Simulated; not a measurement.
# Counting the atoms in a cell of Ca₂Si

Ca₂Si, cubic, space group Fm3̄m (No. 225), with a = 7.002 Å. The picture shows the structure after relaxing cell and atoms with LDA.

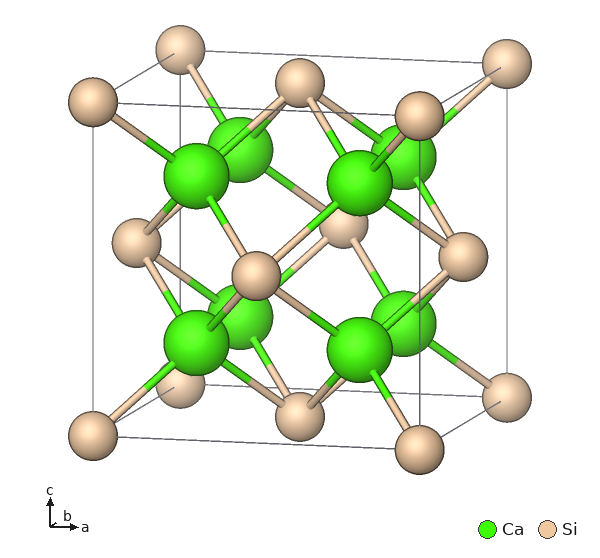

The picture shows more atoms than one cell owns: a corner is shared by eight cells, an edge by four and a face by two. That gives:

| element | place | drawn | share of each | atoms |
| --- | --- | --- | --- | --- |
| Ca | inside | 8 | 1 | 8 |
| Si | at a corner | 8 | 1/8 | 1 |
| Si | on a face | 6 | 1/2 | 3 |

So the cell holds 8 Ca and 4 Si, which is four formula units of Ca₂Si.

Its volume is 343.36 Å³ and the atoms in it weigh 432.96 u, so the density is 432.96 × 1.6605 / 343.36 = 2.09 g/cm³.

The structure is taken as given: this run doesn't tell whether it is the form that the compound takes at room conditions.

Measured cost: 1.7 s on 4 threads of Arm Neoverse V2, shared host (cell relaxation, LDA, Ca2Si, 3 atoms, k-mesh 8×8×8, cutoff 420 eV).
